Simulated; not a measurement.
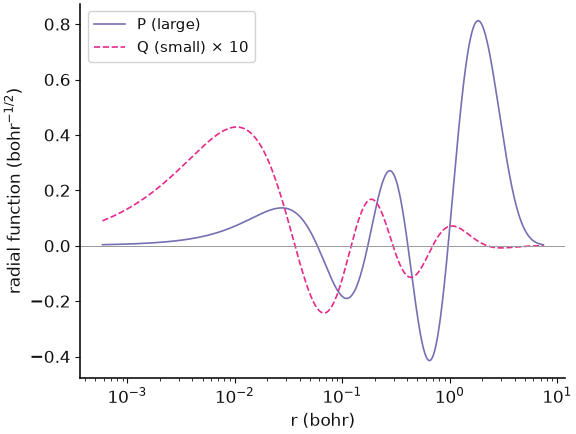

**Figure 1.** The large and small radial components of one occupied spinor. It is 6p1/2. The spinor has κ = 1: the large component has l = 1 and 4 radial nodes (r = 0.0585, 0.173, 0.407 and 0.964 bohr), the small one has l = 0. The small component carries 0.013 % of the norm; ⟨r⟩ = 2.08 bohr and the eigenvalue is −28.0 eV. The nodes of P give n − l − 1 and its extent picks the shell; Q has as many nodes as P for κ < 0 and one more for κ > 0.

# Atomic calculation, with input and output: Rn²⁺

Rn²⁺ (Z = 86, 84 electrons) in the configuration [Xe] 4f14 5d10 6s2 6p4 (6p1/2: 2, 6p3/2: 2). Computed at this level: Dirac Kohn-Sham, BP86, spin-unpolarised, spherical densities, finite nucleus (the in-house radial solver).

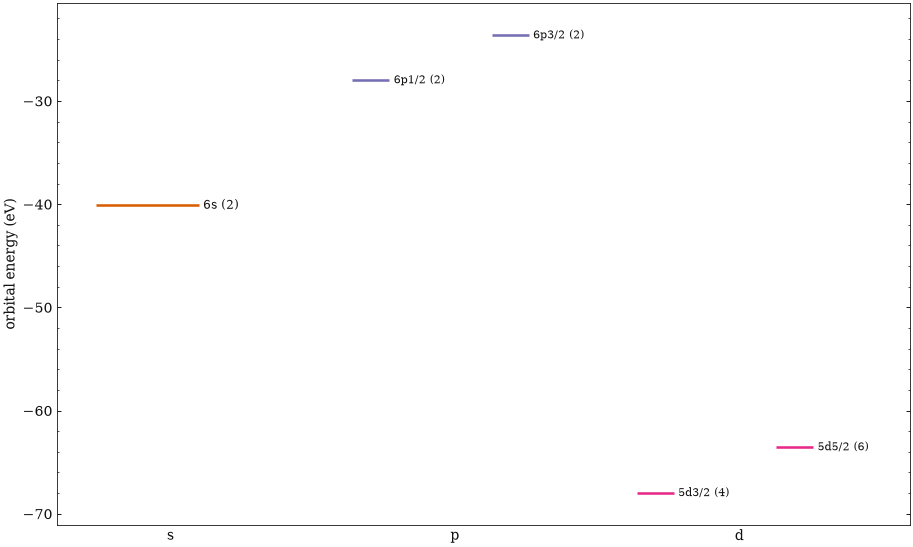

**Figure 2.** The outer levels are drawn by angular momentum (occupations in brackets, the lower j at the left of each column). The highest occupied level is 6p3/2 at −23.6 eV. From the top down the occupied levels run 6p3/2 (−23.6 eV), 6p1/2 (−28.0 eV), 6s (−40.1 eV), 5d5/2 (−63.5 eV), 5d3/2 (−68.0 eV). Spin-orbit splittings: 6p 4.35 eV, 5d 4.44 eV. The semi-empirical ionisation energy (NIST) is 29.4 eV; minus the highest level, 23.6 eV, lies 20 % below it, as is usual for a semilocal functional, whose potential decays too fast.

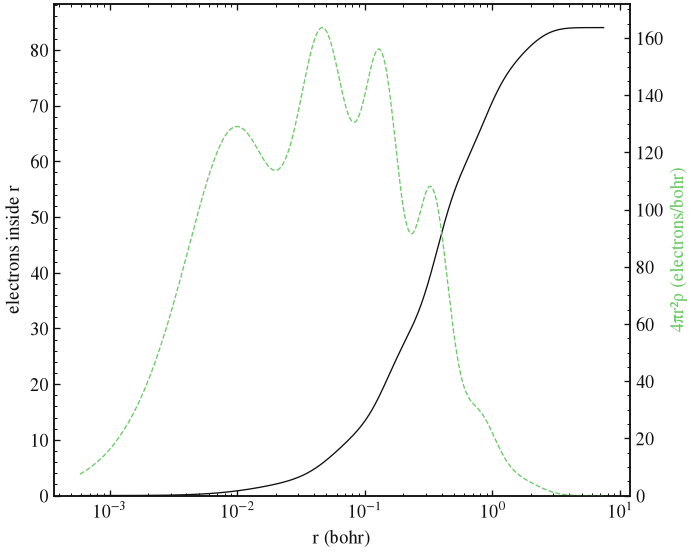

**Figure 3.** The number of electrons inside radius r (solid) and the radial density 4πr²ρ (dashed). The count levels off at 84 electrons. Half of them lie within 0.349 bohr, 90 % within 1.30 bohr and 99 % within 2.85 bohr. The radial density has minima at 0.0200, 0.0822 and 0.233 bohr, where the count stands at 2.1, 11.0 and 30.2; these part the shells that the density resolves.

These pictures come from the run below.

Input:
```
Z 86
configuration [Hg] 6p4
relativity Dirac
functional b88,p86
spin unpolarised
j_filling energy
nucleus finite rms 5.6915 fm
c 137.035999084
```

Energies in input and log are in hartree, lengths in bohr (the nuclear radius in fm).

Log:
```
1s1/2   1   2.0000       -3615.60136347
2s1/2   1   2.0000        -658.37702928
2p1/2   1   2.0000        -633.86039249
2p3/2   1   4.0000        -532.74945676
3s1/2   1   2.0000        -161.98446409
3p1/2   1   2.0000        -150.77031773
3p3/2   1   4.0000        -127.90364668
3d3/2   1   4.0000        -109.55217754
3d5/2   1   6.0000        -104.76480637
4s1/2   1   2.0000         -39.15122191
4p1/2   1   2.0000         -34.19156878
4p3/2   1   4.0000         -28.44411215
4d3/2   1   4.0000         -20.38231393
4d5/2   1   6.0000         -19.31151800
4f5/2   1   6.0000          -8.79160096
4f7/2   1   8.0000          -8.53279671
5s1/2   1   2.0000          -8.08709955
5p1/2   1   2.0000          -6.28721121
5p3/2   1   4.0000          -5.08448719
5d3/2   1   4.0000          -2.49838915
5d5/2   1   6.0000          -2.33526824
6s1/2   1   2.0000          -1.47403431
6p1/2   1   2.0000          -1.02829622
6p3/2   1   2.0000          -0.86834777
Etot -23613.41692890498
Ekin 27972.235789869097
Encl -60094.476539002135
Eh 8935.014138981558
Exc -426.19031875349833
err 1.5960911311212115e-08
it 14
```

Key numbers:

| quantity | value |
| --- | --- |
| outcome | converged |
| total energy | −23613.4169 hartree |
| kinetic energy | 27972.2358 hartree |
| electron–nucleus energy | −60094.4765 hartree |
| Hartree energy | 8935.0141 hartree |
| exchange–correlation energy | −426.190319 hartree |
| radius at density 0.001 e/bohr³ | 3.98 bohr |
| SCF iterations | 14 |
| hardware | 1 CPU thread, shared host |

Timing: the run behind this took 0.24 s of wall time on one thread (processor not recorded).
